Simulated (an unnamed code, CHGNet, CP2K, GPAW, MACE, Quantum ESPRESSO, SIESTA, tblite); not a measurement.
## I-4 (COD entry) Al2CdS4, size series (56 atoms): runs against a plane-wave reference

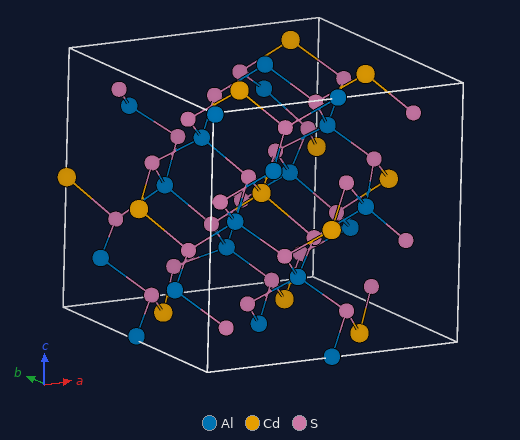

The cell (aluminium blue, cadmium orange, sulfur pink). Bonds to atoms that aren't drawn are left out. Some periodic images of atoms are drawn too.

The cell holds 56 atoms: 16 Al, 8 Cd and 32 S. Its edges and angles: a = 11.128 Å, b = 11.128 Å, c = 10.320 Å, α = 90.0°, β = 90.0°, γ = 90.0°. It derives from Al2CdS4 (I-4 (measured, COD)), repeated 2×2×1. I-4 (COD entry) Al2CdS4 (cell 5.564, 5.564, 10.32, 90, 90, 90), 2 x 2 x 1 conventional cells; every coordinate displaced by a Gaussian of 0.08 Å. Then every atom was moved at random, 0.03 Å r.m.s. a Cartesian component.

Geometry: as built.

The reference, a calculation:

| Property | Result |
| --- | --- |
| method | Kohn-Sham DFT, PBE, PAW, plane waves (unnamed code); cutoff 420 eV, Γ point, fermi-dirac smearing of 0.05 eV; PAW set soft_2 |
| r.m.s. force component | 1.254 eV/Å |
| longest force | 4.442 eV/Å |
| pressure | 1.232 GPa |
| gap (highest filled to lowest empty level) | 2.17 eV |
| SCF cycles | 7 |
| time | 4.5 s on 8 threads of Arm Neoverse V2, shared host |
| CPU time | 32 s |

Runs, in no order:
A. tblite GFN2-xTB: GFN2-xTB tight binding, diagonalisation
B. SIESTA PBE, TZP, shift 0.01 Ry, mesh 300 Ry: Kohn-Sham DFT, PBE, PseudoDojo 0.4.1 norm-conserving pseudopotentials (converted to PSML), numerical atomic orbitals (TZP), diagonalisation
C. QE PBE, sssp-1.3.0-efficiency, 45/360 Ry: Kohn-Sham DFT, PBE, SSSP efficiency 1.3.0 pseudopotentials, plane waves
D. MACE MPA-0 medium potential: machine-learned interatomic potential MACE MPA-0 medium, trained on PBE(+U) plane-wave data
E. CHGNet 0.3.0 potential: machine-learned interatomic potential CHGNet 0.3.0, trained on PBE(+U) plane-wave data

Q: Order them from the smallest to the largest r.m.s. force difference.

C, D, B, E, A.

```tsv
run	Δ force, r.m.s. (meV/Å)	share of r.m.s. force (%)
C. QE PBE, sssp-1.3.0-efficiency, 45/360 Ry	15.6	1.24
D. MACE MPA-0 medium potential	63.1	5.03
B. SIESTA PBE, TZP, shift 0.01 Ry, mesh 300 Ry	103	8.23
E. CHGNet 0.3.0 potential	187	14.9
A. tblite GFN2-xTB	336	26.8
```

Periodic xTB results under one method name differ between programs and library versions. Machine-learned potentials mimic data converged in k, so the reference's own k-point error enters their differences. The electronic-structure runs sample only Γ, in a cell whose shortest periodic width is 10 Å.

[Logs are printed without paths, hosts, clocks, repeated set-up lines and the standing remarks that a program may print on its own settings, such as how far it seeks lower states.]

[Hosts, paths, dates, database ids (printed as entryN), source tags and the programs' standing remarks are cut or masked in the printed files.]

[This study's Quantum ESPRESSO runs used version 7.5.]
